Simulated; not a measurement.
**C₆H₁₄S: a spread of methods and bases**

Aim: run C₆H₁₄S under a spread of inputs, and see what each costs and gives.

Program: an electronic-structure code, Gaussian basis. Level of theory: the settings change from run to run. These are calculated values, not measurements.

## Step 1: The relaxed structure

An earlier PBE0-D4 in a triple-zeta def2 set relaxation fixed the geometry.

SMILES `CC(C)C(C)(C)S`, 21 atoms, charge 0, spin multiplicity 1.

Atoms are counted from 1 here; the program's logs count them from 0.

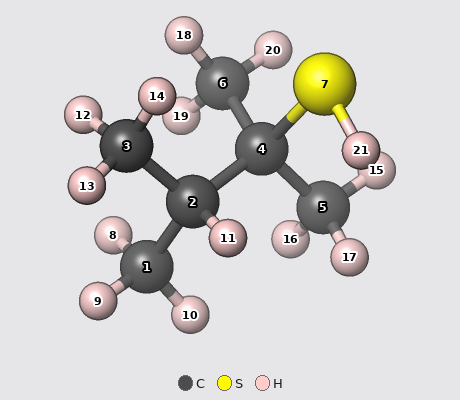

The structure; carbon dark grey, sulfur yellow, hydrogen pink; atoms are numbered from 1 in the order of the file.

## Step 2: SVWN5/def2-TZVP

Options: multiplicity 3, a point charge of 0.50 e beside it, high accuracy.

The input, in.yaml:

```yaml
crystal:
  periodic: [false, false, false]
  atoms:
    - {symbol: C, position_ang: [0.533126, -0.944431, -1.483554]}
    - {symbol: C, position_ang: [0.541224, -0.684618, 0.020598]}
    - {symbol: C, position_ang: [-0.087830, -1.866438, 0.744659]}
    - {symbol: C, position_ang: [-0.091921, 0.676841, 0.398517]}
    - {symbol: C, position_ang: [0.518970, 1.814565, -0.409439]}
    - {symbol: C, position_ang: [-1.607704, 0.686894, 0.232558]}
    - {symbol: S, position_ang: [0.183859, 1.021100, 2.185053]}
    - {symbol: H, position_ang: [-0.484650, -0.958777, -1.883571]}
    - {symbol: H, position_ang: [0.972666, -1.923282, -1.689460]}
    - {symbol: H, position_ang: [1.107150, -0.203840, -2.041547]}
    - {symbol: H, position_ang: [1.591155, -0.619870, 0.334361]}
    - {symbol: H, position_ang: [-1.094251, -2.070710, 0.369037]}
    - {symbol: H, position_ang: [0.507754, -2.767214, 0.579615]}
    - {symbol: H, position_ang: [-0.149764, -1.691655, 1.819621]}
    - {symbol: H, position_ang: [0.174791, 2.776816, -0.028357]}
    - {symbol: H, position_ang: [0.232928, 1.743123, -1.462072]}
    - {symbol: H, position_ang: [1.610988, 1.797656, -0.353517]}
    - {symbol: H, position_ang: [-2.095835, -0.035826, 0.888169]}
    - {symbol: H, position_ang: [-1.875979, 0.447982, -0.799291]}
    - {symbol: H, position_ang: [-2.008086, 1.676435, 0.461729]}
    - {symbol: H, position_ang: [1.521415, 1.125237, 2.116910]}
basis:
  gaussian: {orbitals: def2-TZVP, point_charges: [{charge: 0.50, position_ang: [5.529, 0.686, 0.586]}]}
magnetization: {spin_polarized: true, initial_magnetization: 2}
hamiltonian: {xc: {name: SVWN5}}
accuracy: high
```

Launch:

```console
$ dft run in.yaml --threads 2 --pin off --events-out ev --progress --plain --max-ram 32768MiB --backend cuda --devices 0, --max-vram 18GiB
```

What it wrote:

```text
Functional definition: SVWN5
  name "SVWN5"
  cite "Dirac, Proc. Camb. Phil. Soc. 26, 376 (1930) doi:10.1017/S0305004100016108"
  cite "Slater, Phys. Rev. 81, 385 (1951) doi:10.1103/PhysRev.81.385"
  cite "Vosko, Wilk & Nusair, Can. J. Phys. 58, 1200 (1980) doi:10.1139/p80-159"
  exchange = slater_x
  correlation = vwn5_c
5915 factors; integrals over basis functions are off by at most 4.2e-8 eV
mean field evaluation 1: about -17153.3862 eV, gradient 8.2e1 eV
mean field evaluation 2: about -16974.1724 eV, gradient 1.9e2 eV
mean field evaluation 4: about -17173.9275 eV, gradient 4.1e1 eV
mean field evaluation 8: about -17186.0192 eV, gradient 7.9e-1 eV
mean field evaluation 16: about -17186.0013 eV, gradient 1.3e-3 eV
mean field evaluation 32: about -17181.1503 eV, gradient 1.8e1 eV
mean field -17186.00127257 eV, -631.5738976769 hartree, gradient 7.8e-8 eV, S^2 2.001774; 4 other end points of the search recorded, 0 dependent functions left out
reference -17186.00127699 eV, -631.5738978393 hartree; 34, 32 occupied and 273, 275 virtual orbitals, 5915 factors
Total energy: -17186.00127699 eV, -631.5738978393 hartree
```

Wall time 13 s (1 × H100 (card shared with other runs) with 2 threads of AMD EPYC 7R13, shared host); peak host memory 1.4 GiB.

⟨S²⟩ 2.002.

## Step 3: revPBE/def2-mTZVP

This run has unrestricted orbitals, atoms shaken by 0.08 Å.

The input, in.yaml:

```yaml
crystal:
  periodic: [false, false, false]
  atoms:
    - {symbol: C, position_ang: [0.423320, -0.881461, -1.380109]}
    - {symbol: C, position_ang: [0.623256, -0.753886, 0.026936]}
    - {symbol: C, position_ang: [-0.159844, -1.786051, 0.673483]}
    - {symbol: C, position_ang: [0.110515, 0.688129, 0.399169]}
    - {symbol: C, position_ang: [0.577398, 1.943680, -0.435497]}
    - {symbol: C, position_ang: [-1.551719, 0.700864, 0.212096]}
    - {symbol: S, position_ang: [0.223734, 1.047831, 2.240036]}
    - {symbol: H, position_ang: [-0.419174, -0.920200, -1.957850]}
    - {symbol: H, position_ang: [1.087350, -1.945537, -1.538621]}
    - {symbol: H, position_ang: [1.183820, -0.247848, -1.968774]}
    - {symbol: H, position_ang: [1.591939, -0.623927, 0.213549]}
    - {symbol: H, position_ang: [-0.961606, -2.109689, 0.451215]}
    - {symbol: H, position_ang: [0.432676, -2.689512, 0.642969]}
    - {symbol: H, position_ang: [-0.150943, -1.591047, 1.877156]}
    - {symbol: H, position_ang: [0.163964, 2.853965, -0.065724]}
    - {symbol: H, position_ang: [0.252728, 1.650669, -1.520380]}
    - {symbol: H, position_ang: [1.532499, 1.847186, -0.360870]}
    - {symbol: H, position_ang: [-1.993605, -0.172663, 0.739354]}
    - {symbol: H, position_ang: [-1.814695, 0.456940, -0.851520]}
    - {symbol: H, position_ang: [-2.012040, 1.818110, 0.561236]}
    - {symbol: H, position_ang: [1.457421, 1.191285, 2.081026]}
basis:
  gaussian: {orbitals: def2-mTZVP}
magnetization: {spin_polarized: true, initial_magnetization: 0}
hamiltonian: {xc: {name: revPBE}}
output: {forces: true}
```

Launch:

```console
$ dft run in.yaml --threads 2 --pin off --events-out ev --progress --plain --max-ram 32768MiB --backend cpu
```

What it wrote:

```text
Functional definition: revPBE
  name "revPBE"
  cite "Zhang & Yang, Phys. Rev. Lett. 80, 890 (1998) doi:10.1103/PhysRevLett.80.890"
  cite "Perdew, Burke & Ernzerhof, Phys. Rev. Lett. 77, 3865 (1996) doi:10.1103/PhysRevLett.77.3865"
  parameter kappa = 1.245
  parameter beta = 0.06672455060314922
  exchange = pbe_x(kappa = kappa, mu = beta*pi^2/3)
  correlation = pbe_c(beta = beta)
1946 factors; their error is unknown
mean field evaluation 1: about -17252.7670 eV, gradient 7.4e1 eV
mean field evaluation 2: about -17167.6389 eV, gradient 1.4e2 eV
mean field evaluation 4: about -17277.7786 eV, gradient 1.8e1 eV
mean field evaluation 8: about -17279.2400 eV, gradient 3.7e-1 eV
mean field evaluation 16: about -17279.1141 eV, gradient 3.9e-3 eV
mean field -17279.11409233 eV, -634.9957306890 hartree, gradient 2.5e-5 eV, S^2 0.000000; 0 other end points of the search recorded, 0 dependent functions left out
the calculation of the forces begins
reference -17279.11415768 eV, -634.9957330907 hartree; 33, 33 occupied and 145, 145 virtual orbitals, 1946 factors
Total energy: -17279.11415768 eV, -634.9957330907 hartree
Atom 0 at     0.423320    -0.881461    -1.380109 Å, force     7.543482    -2.794776    -3.893715 eV/Å
Atom 1 at     0.623256    -0.753886     0.026936 Å, force    -5.296877     4.012618     0.099571 eV/Å
Atom 2 at    -0.159844    -1.786051     0.673483 Å, force    11.286376     1.901893     8.664502 eV/Å
Atom 3 at     0.110515     0.688129     0.399169 Å, force    -4.934097     1.351276     0.421752 eV/Å
Atom 4 at     0.577398     1.943680    -0.435497 Å, force    -5.655062    -3.271721    -1.715478 eV/Å
Atom 5 at    -1.551719     0.700864     0.212096 Å, force     0.342531     1.403325     0.296292 eV/Å
Atom 6 at     0.223734     1.047831     2.240036 Å, force    -2.736476    -0.358399    -0.022848 eV/Å
Atom 7 at    -0.419174    -0.920200    -1.957850 Å, force    -2.827073    -0.236395    -0.789995 eV/Å
Atom 8 at     1.087350    -1.945537    -1.538621 Å, force    -2.038979     1.854525    -0.439907 eV/Å
Atom 9 at     1.183820    -0.247848    -1.968774 Å, force    -1.062685    -0.271166     0.531563 eV/Å
Atom 10 at     1.591939    -0.623927     0.213549 Å, force     4.488792    -0.767692     1.163021 eV/Å
Atom 11 at    -0.961606    -2.109689     0.451215 Å, force   -11.304157    -3.090494    -3.788722 eV/Å
Atom 12 at     0.432676    -2.689512     0.642969 Å, force     0.723365    -0.837726    -0.032807 eV/Å
Atom 13 at    -0.150943    -1.591047     1.877156 Å, force    -0.339667    -0.353558    -2.388586 eV/Å
Atom 14 at     0.163964     2.853965    -0.065724 Å, force    -0.333361     0.753074     0.203382 eV/Å
Atom 15 at     0.252728     1.650669    -1.520380 Å, force     0.533541     1.169507     1.530260 eV/Å
Atom 16 at     1.532499     1.847186    -0.360870 Å, force     6.730534     0.490909     0.003799 eV/Å
Atom 17 at    -1.993605    -0.172663     0.739354 Å, force    -0.074816     0.847849     0.426319 eV/Å
Atom 18 at    -1.814695     0.456940    -0.851520 Å, force     0.187044     0.770982     0.442861 eV/Å
Atom 19 at    -2.012040     1.818110     0.561236 Å, force     1.035537    -3.128090    -0.913587 eV/Å
Atom 20 at     1.457421     1.191285     2.081026 Å, force     3.732047     0.554060     0.202323 eV/Å
Dipole moment:     0.162921    -0.117164    -0.339875 e Å
```

Wall time 7 s (2 threads of AMD EPYC 7R13, shared host); peak memory 0.82 GiB.

Largest force 14.355 eV/Å, dipole 1.90 D, ⟨S²⟩ 0.000.

## Step 4: wB97M-V/cc-pVTZ

This run has atoms shaken by 0.15 Å, a point charge of 0.50 e beside it, high accuracy.

The input, in.yaml:

```yaml
crystal:
  periodic: [false, false, false]
  atoms:
    - {symbol: C, position_ang: [0.486803, -1.012992, -1.472586]}
    - {symbol: C, position_ang: [0.494357, -0.641660, 0.261994]}
    - {symbol: C, position_ang: [-0.233919, -1.791403, 0.817184]}
    - {symbol: C, position_ang: [-0.172107, 0.750281, 0.403296]}
    - {symbol: C, position_ang: [0.303616, 1.769414, -0.298626]}
    - {symbol: C, position_ang: [-1.562753, 0.943950, 0.279319]}
    - {symbol: S, position_ang: [0.209812, 0.883540, 2.246775]}
    - {symbol: H, position_ang: [-0.537586, -0.997305, -1.662854]}
    - {symbol: H, position_ang: [0.831455, -1.860178, -1.782277]}
    - {symbol: H, position_ang: [1.121728, -0.147130, -2.091944]}
    - {symbol: H, position_ang: [1.628299, -0.752652, 0.491079]}
    - {symbol: H, position_ang: [-1.032905, -2.267351, 0.450737]}
    - {symbol: H, position_ang: [0.555212, -2.771101, 0.620648]}
    - {symbol: H, position_ang: [-0.153503, -1.949830, 1.874801]}
    - {symbol: H, position_ang: [0.210168, 2.979734, -0.134080]}
    - {symbol: H, position_ang: [0.271010, 1.923127, -1.362674]}
    - {symbol: H, position_ang: [1.632622, 1.944505, -0.193841]}
    - {symbol: H, position_ang: [-2.229757, -0.090074, 0.971593]}
    - {symbol: H, position_ang: [-1.838187, 0.476917, -0.819009]}
    - {symbol: H, position_ang: [-2.207297, 1.850264, 0.437307]}
    - {symbol: H, position_ang: [1.428109, 1.057050, 2.232280]}
basis:
  gaussian: {orbitals: cc-pVTZ, point_charges: [{charge: 0.50, position_ang: [5.895, -0.176, 0.559]}]}
hamiltonian: {xc: {name: wB97M-V}}
accuracy: high
```

Launch:

```console
$ dft run in.yaml --threads 2 --pin off --events-out ev --progress --plain --max-ram 32768MiB --backend cuda --devices 0, --max-vram 18GiB
```

What it wrote, cut to the lines that bear on the results:

```text
Functional definition: wB97M-V
  name "wB97M-V"
  cite "Mardirossian & Head-Gordon, J. Chem. Phys. 144, 214110 (2016) doi:10.1063/1.4952647"
  cite "Becke, J. Chem. Phys. 107, 8554 (1997) doi:10.1063/1.475007"
  cite "Vydrov & Van Voorhis, J. Chem. Phys. 133, 244103 (2010) doi:10.1063/1.3521275"
  # Of w^i u^j: cxij and so on, Table III.
[...]
  gx(w, u) = 1 - cx + cx01*u + cx10*w
  gss(w, u) = css00 + css04*u^4 + css10*w + css20*w^2 + css43*w^4*u^3
  gos(w, u) = cos00 + cos10*w + (cos20 + cos21*u)*w^2 + (cos60 + cos61*u)*w^6
[...]
      + integral(e_c_pw_mod_opposite_spin*gos(b97_w_opposite, b97_u_opposite)) + vv10(b, c)
7654 factors; integrals over basis functions are off by at most 2.1e-8 eV
745 factors; integrals over basis functions are off by at most 2.7e-9 eV
[...]
mean field -17277.50248090 eV, -634.9365050614 hartree, gradient 7.1e-8 eV, S^2 0.000000; 0 other end points of the search recorded, 0 dependent functions left out
reference -17277.50248721 eV, -634.9365052932 hartree; 33, 33 occupied and 377, 377 virtual orbitals, 7654 factors
Total energy: -17277.50248721 eV, -634.9365052932 hartree
```

Wall time 20 s (1 × H100 (card shared with other runs) with 2 threads of AMD EPYC 7R13, shared host); peak host memory 2.1 GiB.

## Step 5: BHLYP/pcseg-2

This run has high accuracy.

The input, in.yaml:

```yaml
crystal:
  periodic: [false, false, false]
  atoms:
    - {symbol: C, position_ang: [0.533126, -0.944431, -1.483554]}
    - {symbol: C, position_ang: [0.541224, -0.684618, 0.020598]}
    - {symbol: C, position_ang: [-0.087830, -1.866438, 0.744659]}
    - {symbol: C, position_ang: [-0.091921, 0.676841, 0.398517]}
    - {symbol: C, position_ang: [0.518970, 1.814565, -0.409439]}
    - {symbol: C, position_ang: [-1.607704, 0.686894, 0.232558]}
    - {symbol: S, position_ang: [0.183859, 1.021100, 2.185053]}
    - {symbol: H, position_ang: [-0.484650, -0.958777, -1.883571]}
    - {symbol: H, position_ang: [0.972666, -1.923282, -1.689460]}
    - {symbol: H, position_ang: [1.107150, -0.203840, -2.041547]}
    - {symbol: H, position_ang: [1.591155, -0.619870, 0.334361]}
    - {symbol: H, position_ang: [-1.094251, -2.070710, 0.369037]}
    - {symbol: H, position_ang: [0.507754, -2.767214, 0.579615]}
    - {symbol: H, position_ang: [-0.149764, -1.691655, 1.819621]}
    - {symbol: H, position_ang: [0.174791, 2.776816, -0.028357]}
    - {symbol: H, position_ang: [0.232928, 1.743123, -1.462072]}
    - {symbol: H, position_ang: [1.610988, 1.797656, -0.353517]}
    - {symbol: H, position_ang: [-2.095835, -0.035826, 0.888169]}
    - {symbol: H, position_ang: [-1.875979, 0.447982, -0.799291]}
    - {symbol: H, position_ang: [-2.008086, 1.676435, 0.461729]}
    - {symbol: H, position_ang: [1.521415, 1.125237, 2.116910]}
basis:
  gaussian: {orbitals: pcseg-2}
hamiltonian: {xc: {name: BHLYP}}
accuracy: high
output: {forces: true}
```

The command is unchanged.

What it wrote, cut to the lines that bear on the results:

```text
Functional definition: BHLYP
  name "BHLYP"
  cite "Becke, J. Chem. Phys. 98, 1372 (1993) doi:10.1063/1.464304"
  cite "Becke, Phys. Rev. A 38, 3098 (1988) doi:10.1103/PhysRevA.38.3098"
  cite "Lee, Yang & Parr, Phys. Rev. B 37, 785 (1988) doi:10.1103/PhysRevB.37.785"
[...]
7811 factors; integrals over basis functions are off by at most 4.9e-8 eV
[...]
mean field -17284.84312297 eV, -635.2062686818 hartree, gradient 6.1e-8 eV, S^2 0.000000; 0 other end points of the search recorded, 0 dependent functions left out
[...]
reference -17284.84316107 eV, -635.2062700817 hartree; 33, 33 occupied and 377, 377 virtual orbitals, 7811 factors
Total energy: -17284.84316107 eV, -635.2062700817 hartree
Atom 0 at     0.533126    -0.944431    -1.483554 Å, force     0.016311    -0.092614    -0.306970 eV/Å
[...]
Atom 11 at    -1.094251    -2.070710     0.369037 Å, force     0.301957     0.049795     0.119576 eV/Å
Atom 12 at     0.507754    -2.767214     0.579615 Å, force    -0.171846     0.259380     0.049259 eV/Å
Atom 13 at    -0.149764    -1.691655     1.819621 Å, force     0.012308    -0.094473    -0.356694 eV/Å
Atom 14 at     0.174791     2.776816    -0.028357 Å, force     0.110945    -0.286832    -0.133346 eV/Å
Atom 15 at     0.232928     1.743123    -1.462072 Å, force     0.094501     0.037047     0.328045 eV/Å
Atom 16 at     1.610988     1.797656    -0.353517 Å, force    -0.326182     0.016299    -0.025261 eV/Å
Atom 17 at    -2.095835    -0.035826     0.888169 Å, force     0.137881     0.233706    -0.210129 eV/Å
Atom 18 at    -1.875979     0.447982    -0.799291 Å, force     0.056432     0.076239     0.320431 eV/Å
Atom 19 at    -2.008086     1.676435     0.461729 Å, force     0.109725    -0.299054    -0.070016 eV/Å
Atom 20 at     1.521415     1.125237     2.116910 Å, force    -0.291616    -0.011010     0.071504 eV/Å
Dipole moment:     0.097500    -0.067399    -0.335829 e Å
```

It took 16 s on 1 × H100 (card shared with other runs) with 2 threads of AMD EPYC 7R13, shared host; peak host memory 1.9 GiB.

Largest force 0.383 eV/Å, dipole 1.71 D.

## Step 6: LC-wPBE/cc-pVDZ

Options: relativity set to scalar, the search for lower states set to off.

in.yaml, as its differences from that of step 5:

```diff
@@ -25,5 +25,5 @@
 basis:
-  gaussian: {orbitals: pcseg-2}
-hamiltonian: {xc: {name: BHLYP}}
-accuracy: high
+  gaussian: {orbitals: cc-pVDZ}
+hamiltonian: {xc: {name: LC-wPBE}, pseudopotentials: {relativity: scalar}}
+scf: {lower_state_search: off}
 output: {forces: true}
```

Launch:

```console
$ dft run in.yaml --threads 2 --pin off --events-out ev --progress --plain --max-ram 32768MiB --backend cpu
```

What it wrote, cut to the lines that bear on the results:

```text
Functional definition: LC-wPBE
  name "LC-wPBE"
  cite "Vydrov & Scuseria, J. Chem. Phys. 125, 234109 (2006) doi:10.1063/1.2409292"
  cite "Heyd & Scuseria, J. Chem. Phys. 120, 7274 (2004) doi:10.1063/1.1668634"
  cite "Ernzerhof & Perdew, J. Chem. Phys. 109, 3313 (1998) doi:10.1063/1.476928"
  cite "Perdew, Burke & Ernzerhof, Phys. Rev. Lett. 77, 3865 (1996) doi:10.1103/PhysRevLett.77.3865"
  parent pbe
[...]
2143 factors; their error is unknown
703 factors; integrals over basis functions are off by at most 2.5e-5 eV
[...]
mean field -17308.14296106 eV, -636.0625219383 hartree, gradient 4.9e-6 eV, S^2 0.000000; 0 other end points of the search recorded, 0 dependent functions left out
[...]
reference -17308.14296107 eV, -636.0625219386 hartree; 33, 33 occupied and 139, 139 virtual orbitals, 2143 factors
Total energy: -17308.14296107 eV, -636.0625219386 hartree
Relativity: scalar
[...]
Atom 13 at    -0.149764    -1.691655     1.819621 Å, force    -0.013458     0.035560     0.230488 eV/Å
Atom 14 at     0.174791     2.776816    -0.028357 Å, force    -0.077669     0.212695     0.083527 eV/Å
Atom 15 at     0.232928     1.743123    -1.462072 Å, force    -0.053205    -0.002112    -0.205394 eV/Å
Atom 16 at     1.610988     1.797656    -0.353517 Å, force     0.230926    -0.000567     0.005993 eV/Å
Atom 17 at    -2.095835    -0.035826     0.888169 Å, force    -0.107216    -0.150326     0.147547 eV/Å
Atom 18 at    -1.875979     0.447982    -0.799291 Å, force    -0.070996    -0.049698    -0.213449 eV/Å
Atom 19 at    -2.008086     1.676435     0.461729 Å, force    -0.089295     0.212345     0.053227 eV/Å
Atom 20 at     1.521415     1.125237     2.116910 Å, force     0.160988     0.010791     0.001526 eV/Å
Dipole moment:     0.113498    -0.055708    -0.326929 e Å
Checks for a lower state left out: stability, starts, cluster_reference, orbital_swaps, neighbouring_geometries, increment
```

It took 4.7 s on 2 threads of AMD EPYC 7R13, shared host; peak memory 0.82 GiB.

Largest force 0.241 eV/Å, dipole 1.68 D.

## Step 7: r2SCANh/STO-3G

Options: atoms shaken by 0.03 Å, D3(BJ) dispersion.

The input, in.yaml:

```yaml
crystal:
  periodic: [false, false, false]
  atoms:
    - {symbol: C, position_ang: [0.561481, -0.935524, -1.413103]}
    - {symbol: C, position_ang: [0.531367, -0.658117, -0.001644]}
    - {symbol: C, position_ang: [-0.120764, -1.900357, 0.768138]}
    - {symbol: C, position_ang: [-0.109468, 0.713404, 0.358281]}
    - {symbol: C, position_ang: [0.553552, 1.784687, -0.403596]}
    - {symbol: C, position_ang: [-1.576530, 0.701953, 0.213224]}
    - {symbol: S, position_ang: [0.137759, 1.005330, 2.163467]}
    - {symbol: H, position_ang: [-0.474667, -0.948664, -1.886528]}
    - {symbol: H, position_ang: [1.039894, -1.925489, -1.732018]}
    - {symbol: H, position_ang: [1.145994, -0.182762, -1.975558]}
    - {symbol: H, position_ang: [1.572690, -0.634251, 0.326091]}
    - {symbol: H, position_ang: [-1.066239, -2.050027, 0.397637]}
    - {symbol: H, position_ang: [0.575220, -2.720710, 0.607327]}
    - {symbol: H, position_ang: [-0.140215, -1.604014, 1.824302]}
    - {symbol: H, position_ang: [0.180721, 2.757097, -0.047833]}
    - {symbol: H, position_ang: [0.229097, 1.778330, -1.487520]}
    - {symbol: H, position_ang: [1.597670, 1.809769, -0.334817]}
    - {symbol: H, position_ang: [-2.098998, -0.082426, 0.868095]}
    - {symbol: H, position_ang: [-1.887109, 0.440714, -0.763547]}
    - {symbol: H, position_ang: [-1.988461, 1.658433, 0.437251]}
    - {symbol: H, position_ang: [1.505039, 1.105239, 2.113944]}
basis:
  gaussian: {orbitals: STO-3G}
hamiltonian: {xc: {name: r2SCANh}, dispersion: d3bj}
```

Same command.

What it wrote, cut to the lines that bear on the results:

```text
Warning: the engine holds no damping parameters fitted to this dispersion correction and functional, so the run takes those fitted to r2scanh beside the three-body term, which d3bj leaves out (hamiltonian.dispersion, under Limitations)
Functional definition: r2SCANh
  name "r2SCANh"
  cite "Bursch, Neugebauer, Ehlert & Grimme, J. Chem. Phys. 156, 134105 (2022) doi:10.1063/5.0086040"
  cite "Furness, Kaplan, Ning, Perdew & Sun, J. Phys. Chem. Lett. 11, 8208 (2020) doi:10.1021/acs.jpclett.0c02405"
  cite "Furness, Kaplan, Ning, Perdew & Sun, J. Phys. Chem. Lett. 11, 9248 (2020) doi:10.1021/acs.jpclett.0c03077"
  parent r2scan
[...]
730 factors; integrals over basis functions are off by at most 5.3e-5 eV
[...]
mean field -17084.98529469 eV, -627.8616289610 hartree, gradient 1.2e-5 eV, S^2 0.000000; 0 other end points of the search recorded, 0 dependent functions left out
reference -17084.98530158 eV, -627.8616292143 hartree; 33, 33 occupied and 20, 20 virtual orbitals, 730 factors
Total energy: -17085.17338127 eV, -627.8685410151 hartree
```

Wall time 2.4 s (2 threads of AMD EPYC 7R13, shared host); peak memory 0.82 GiB.

(Continued in part 2 of 2.)
